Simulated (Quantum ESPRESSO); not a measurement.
## Projected density-of-states run of Ta2BeS4 (part 1 of 2)

The run: projected density-of-states run of Ta2BeS4 (P4/mmm, 7 atoms in the cell). Method and program: Kohn-Sham DFT of a periodic cell, BLYP with D2, PseudoDojo 0.4 SR PBEsol stringent, no spin polarisation (Quantum ESPRESSO 7.5).

The structure was made by swapping elements on the sites of another compound; it need not be a known phase.

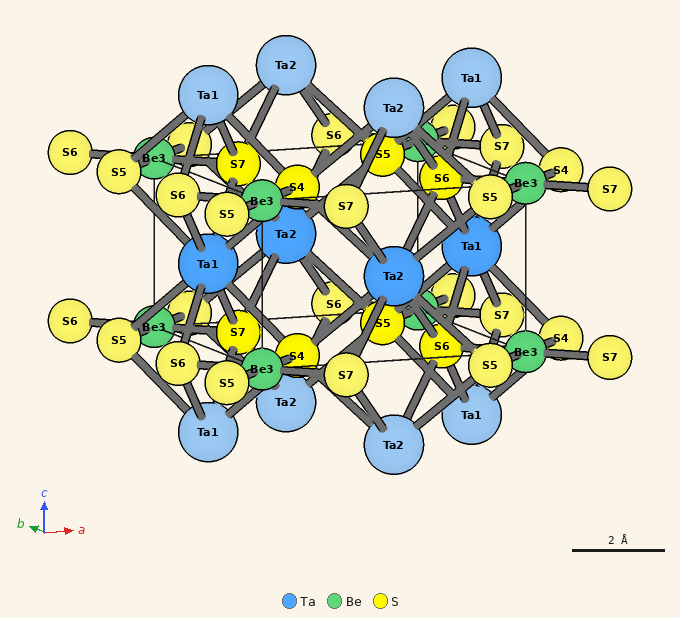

Figure 1. The structure as given in the input (ball-and-stick view of the cell of the calculation, seen slightly off an axis; neighbours outside the cell are drawn fainter; atoms are numbered from 1 in the order of the input). An atom can appear more than once, as a periodic image.

Input:
```
&CONTROL
  calculation = 'scf'
  prefix = 'pwscf'
  outdir = './tmp'
  pseudo_dir = './pseudo'
  tprnfor = .true.
  tstress = .true.
  disk_io = 'low'
/
&SYSTEM
  ibrav = 0
  nat = 7
  ntyp = 3
  ecutwfc = 132
  nbnd = 54
  input_dft = 'blyp'
  occupations = 'smearing'
  smearing = 'fd'
  degauss = 0.01469973
  vdw_corr = 'grimme-d2'
  london_s6 = 1.2
/
&ELECTRONS
  conv_thr = 1.4d-09
  electron_maxstep = 120
  mixing_beta = 0.5
/
ATOMIC_SPECIES
Ta   180.9479 Ta.upf
Be     9.0122 Be.upf
S     32.0600 S.upf
CELL_PARAMETERS bohr
  11.7330039769    0.0000000000    0.0000000000
   0.0000000000   11.7330039769    0.0000000000
   0.0000000000    0.0000000000    7.0335154336
ATOMIC_POSITIONS bohr
Ta     0.0000000000    5.8665019884    3.5167577168
Ta     5.8665019884    0.0000000000    3.5167577168
Be     0.0000000000    0.0000000000    0.0000000000
S      2.6559857960    2.6559857960    0.0000000000
S      9.0770181809    9.0770181809    0.0000000000
S      9.0770181809    2.6559857960    0.0000000000
S      2.6559857960    9.0770181809    0.0000000000
K_POINTS automatic
2 2 3 0 0 0
```

File pp_density.in:
```
&INPUTPP
  prefix = 'pwscf'
  outdir = './tmp'
  filplot = 'density.dat'
  plot_num = 0
/
&PLOT
  nfile = 1
  filepp(1) = 'density.dat'
  iflag = 3
  output_format = 6
  fileout = 'density.cube'
/
```

File pp_potential.in:
```
&INPUTPP
  prefix = 'pwscf'
  outdir = './tmp'
  filplot = 'potential.dat'
  plot_num = 11
/
&PLOT
  nfile = 1
  filepp(1) = 'potential.dat'
  iflag = 3
  output_format = 6
  fileout = 'potential.cube'
/
```

File pp_elf.in:
```
&INPUTPP
  prefix = 'pwscf'
  outdir = './tmp'
  filplot = 'elf.dat'
  plot_num = 8
/
&PLOT
  nfile = 1
  filepp(1) = 'elf.dat'
  iflag = 3
  output_format = 6
  fileout = 'elf.cube'
/
```

File nscf.in:
```
&CONTROL
  calculation = 'nscf'
  prefix = 'pwscf'
  outdir = './tmp'
  pseudo_dir = './pseudo'
  disk_io = 'low'
/
&SYSTEM
  ibrav = 0
  nat = 7
  ntyp = 3
  ecutwfc = 132
  nbnd = 54
  input_dft = 'blyp'
  occupations = 'tetrahedra_opt'
  vdw_corr = 'grimme-d2'
  london_s6 = 1.2
/
&ELECTRONS
  conv_thr = 1d-08
  electron_maxstep = 120
  mixing_beta = 0.5
/
ATOMIC_SPECIES
Ta   180.9479 Ta.upf
Be     9.0122 Be.upf
S     32.0600 S.upf
CELL_PARAMETERS bohr
  11.7330039769    0.0000000000    0.0000000000
   0.0000000000   11.7330039769    0.0000000000
   0.0000000000    0.0000000000    7.0335154336
ATOMIC_POSITIONS bohr
Ta     0.0000000000    5.8665019884    3.5167577168
Ta     5.8665019884    0.0000000000    3.5167577168
Be     0.0000000000    0.0000000000    0.0000000000
S      2.6559857960    2.6559857960    0.0000000000
S      9.0770181809    9.0770181809    0.0000000000
S      9.0770181809    2.6559857960    0.0000000000
S      2.6559857960    9.0770181809    0.0000000000
K_POINTS automatic
3 3 5 0 0 0
```

File projwfc.in:
```
&PROJWFC
  prefix = 'pwscf'
  outdir = './tmp'
  filpdos = 'p'
  Emin = -4
  Emax = 21
  DeltaE = 0.05
/
```

Hardware: 1 thread of Intel Xeon (Sapphire Rapids), 16 GiB of memory available, shared host.

Command:
```bash
OMP_NUM_THREADS=1 pw.x -in pw.in > pw.out
OMP_NUM_THREADS=1 pp.x -in pp_density.in > pp_density.out
OMP_NUM_THREADS=1 pp.x -in pp_potential.in > pp_potential.out
OMP_NUM_THREADS=1 pp.x -in pp_elf.in > pp_elf.out
OMP_NUM_THREADS=1 pw.x -in nscf.in > nscf.out
OMP_NUM_THREADS=1 projwfc.x -in projwfc.in > projwfc.out
```

The program's output:
```
This program is part of the open-source Quantum ESPRESSO suite
     for quantum simulation of materials; please cite
         "P. Giannozzi et al., J. Phys.:Condens. Matter 21 395502 (2009);
         "P. Giannozzi et al., J. Phys.:Condens. Matter 29 465901 (2017);
         "P. Giannozzi et al., J. Chem. Phys. 152 154105 (2020);
          URL
     in publications or presentations arising from this work. More details at

     IMPORTANT: XC functional enforced from input :
     Exchange-correlation= BLYP
                           (   1   3   1   3   0   0   0)
     Any further DFT definition will be discarded
     Please, verify this is what you really want

     Message from routine setup:
     using ibrav=0 with symmetry is DISCOURAGED, use correct ibrav instead

     G-vector sticks info
     --------------------
     sticks:   dense  smooth     PW     G-vecs:    dense   smooth      PW
     Sum        5761    5761   1565               198187   198187   28039

     Using Slab Decomposition

     bravais-lattice index     =            0
     lattice parameter (alat)  =      11.7330  a.u.
     unit-cell volume          =     968.2575 (a.u.)^3
     number of atoms/cell      =            7
     number of atomic types    =            3
     number of electrons       =        82.00
     number of Kohn-Sham states=           54
     kinetic-energy cutoff     =     132.0000  Ry
     charge density cutoff     =     528.0000  Ry
     scf convergence threshold =      1.4E-09
     mixing beta               =       0.5000
     number of iterations used =            8  plain     mixing
     Exchange-correlation= BLYP
                           (   1   3   1   3   0   0   0)

     celldm(1)=  11.733004  celldm(2)=   0.000000  celldm(3)=   0.000000
     celldm(4)=   0.000000  celldm(5)=   0.000000  celldm(6)=   0.000000

     crystal axes: (cart. coord. in units of alat)
               a(1) = (   1.000000   0.000000   0.000000 )
               a(2) = (   0.000000   1.000000   0.000000 )
               a(3) = (   0.000000   0.000000   0.599464 )

     reciprocal axes: (cart. coord. in units 2 pi/alat)
               b(1) = (  1.000000  0.000000  0.000000 )
               b(2) = (  0.000000  1.000000  0.000000 )
               b(3) = (  0.000000  0.000000  1.668156 )

     PseudoPot. # 1 for Ta read from file:
     Ta.upf
     Pseudo is Norm-conserving + core correction, Zval = 27.0
     Generated using ONCVPSP code by D. R. Hamann
     Using radial grid of 1432 points,  8 beta functions with:
                l(1) =   0
                l(2) =   0
                l(3) =   1
                l(4) =   1
                l(5) =   2
                l(6) =   2
                l(7) =   3
                l(8) =   3

     PseudoPot. # 2 for Be read from file:
     Be.upf
     Pseudo is Norm-conserving, Zval =  4.0
     Generated using ONCVPSP code by D. R. Hamann
     Using radial grid of 1358 points,  4 beta functions with:
                l(1) =   0
                l(2) =   0
                l(3) =   1
                l(4) =   1

     PseudoPot. # 3 for S  read from file:
     S.upf
     Pseudo is Norm-conserving + core correction, Zval =  6.0
     Generated using ONCVPSP code by D. R. Hamann
     Using radial grid of 1146 points,  6 beta functions with:
                l(1) =   0
                l(2) =   0
                l(3) =   1
                l(4) =   1
                l(5) =   2
                l(6) =   2

     atomic species   valence    mass     pseudopotential
     Ta               27.00   180.94790     Ta( 1.00)
     Be                4.00     9.01220     Be( 1.00)
     S                 6.00    32.06000     S ( 1.00)

     16 Sym. Ops., with inversion, found

   Cartesian axes

     site n.     atom                  positions (alat units)
         1        Ta     tau(   1) = (   0.0000000   0.5000000   0.2997321  )
         2        Ta     tau(   2) = (   0.5000000   0.0000000   0.2997321  )
         3        Be     tau(   3) = (   0.0000000   0.0000000   0.0000000  )
         4        S      tau(   4) = (   0.2263688   0.2263688   0.0000000  )
         5        S      tau(   5) = (   0.7736312   0.7736312   0.0000000  )
         6        S      tau(   6) = (   0.7736312   0.2263688   0.0000000  )
         7        S      tau(   7) = (   0.2263688   0.7736312   0.0000000  )

     -------------------------------------------------
     Parameters for Dispersion (Grimme-D2) Correction:
     -------------------------------------------------
       atom      VdW radius       C_6

        Ta         3.349       2818.308
        Be         2.661         55.853
        S          3.180        193.230

     number of k points=     6  Fermi-Dirac smearing, width (Ry)=  0.0147
                       cart. coord. in units 2pi/alat
        k(    1) = (   0.0000000   0.0000000   0.0000000), wk =   0.1666667
        k(    2) = (   0.0000000   0.0000000   0.5560521), wk =   0.3333333
        k(    3) = (   0.0000000  -0.5000000   0.0000000), wk =   0.3333333
        k(    4) = (   0.0000000  -0.5000000   0.5560521), wk =   0.6666667
        k(    5) = (  -0.5000000  -0.5000000   0.0000000), wk =   0.1666667
        k(    6) = (  -0.5000000  -0.5000000   0.5560521), wk =   0.3333333

     Dense  grid:   198187 G-vectors     FFT dimensions: (  90,  90,  54)

     Initial potential from superposition of free atoms

     starting charge      81.9980, renormalised to      82.0000
     Starting wfcs are   52 randomized atomic wfcs +    2 random wfcs

     Self-consistent Calculation

     iteration #  1     ecut=   132.00 Ry     beta= 0.50
     Davidson diagonalization with overlap
     ethr =  1.00E-02,  avg # of iterations =  4.5

     total energy              =   -1412.53712763 Ry
     estimated scf accuracy    <       1.07974486 Ry

     iteration #  2     ecut=   132.00 Ry     beta= 0.50
     Davidson diagonalization with overlap
     ethr =  1.32E-03,  avg # of iterations =  3.7

     total energy              =   -1412.37534455 Ry
     estimated scf accuracy    <       3.98574106 Ry

     iteration #  3     ecut=   132.00 Ry     beta= 0.50
     Davidson diagonalization with overlap
     ethr =  1.32E-03,  avg # of iterations =  2.0

     total energy              =   -1413.00271568 Ry
     estimated scf accuracy    <       0.13316222 Ry

     iteration #  4     ecut=   132.00 Ry     beta= 0.50
     Davidson diagonalization with overlap
     ethr =  1.62E-04,  avg # of iterations =  4.7

     total energy              =   -1413.00999538 Ry
     estimated scf accuracy    <       0.01545721 Ry

     iteration #  5     ecut=   132.00 Ry     beta= 0.50
     Davidson diagonalization with overlap
     ethr =  1.89E-05,  avg # of iterations =  2.0

     total energy              =   -1413.01259766 Ry
     estimated scf accuracy    <       0.00167304 Ry

     iteration #  6     ecut=   132.00 Ry     beta= 0.50
     Davidson diagonalization with overlap
     ethr =  2.04E-06,  avg # of iterations =  5.5

     total energy              =   -1413.01270913 Ry
     estimated scf accuracy    <       0.00012368 Ry

     iteration #  7     ecut=   132.00 Ry     beta= 0.50
     Davidson diagonalization with overlap
     ethr =  1.51E-07,  avg # of iterations =  3.3

     total energy              =   -1413.01272679 Ry
     estimated scf accuracy    <       0.00000495 Ry

     iteration #  8     ecut=   132.00 Ry     beta= 0.50
     Davidson diagonalization with overlap
     ethr =  6.04E-09,  avg # of iterations =  3.5

     total energy              =   -1413.01272743 Ry
     estimated scf accuracy    <       0.00000264 Ry

     iteration #  9     ecut=   132.00 Ry     beta= 0.50
     Davidson diagonalization with overlap
     ethr =  3.22E-09,  avg # of iterations =  2.2

     total energy              =   -1413.01272796 Ry
     estimated scf accuracy    <       0.00000096 Ry

     iteration # 10     ecut=   132.00 Ry     beta= 0.50
     Davidson diagonalization with overlap
     ethr =  1.17E-09,  avg # of iterations =  2.0

     total energy              =   -1413.01272811 Ry
     estimated scf accuracy    <       0.00000002 Ry

     iteration # 11     ecut=   132.00 Ry     beta= 0.50
     Davidson diagonalization with overlap
     ethr =  1.85E-11,  avg # of iterations =  3.3

     End of self-consistent calculation

          k = 0.0000 0.0000 0.0000 ( 24761 PWs)   bands (ev):

   -89.9168 -59.1237 -59.1236 -25.4385 -25.4372 -25.4125 -25.4125 -25.3790
   -25.3790 -10.8506 -10.8499 -10.8252 -10.8252 -10.8154 -10.8154 -10.8059
   -10.8056 -10.7891 -10.7888 -10.7810 -10.7810 -10.7650 -10.7650  -4.4988
    -2.9399  -2.9399  -1.5768   3.0425   3.8027   5.2113   5.2113   6.9629
     7.0536   7.0536   8.5788   8.6922   9.0150   9.0150   9.1780  10.1796
    10.1999  10.4563  10.4563  10.4760  10.7619  11.1625  11.5191  13.3775
    13.3775  13.5930  14.8402  14.9646  15.3654  15.6399

          k = 0.0000 0.0000 0.5561 ( 24806 PWs)   bands (ev):
```

Time and hardware: the Quantum ESPRESSO run behind this (7 atoms in its input) took 4.1 min on one thread of Intel Xeon Platinum 8488C (Sapphire Rapids). The machine was shared with other jobs, which can slow a run.
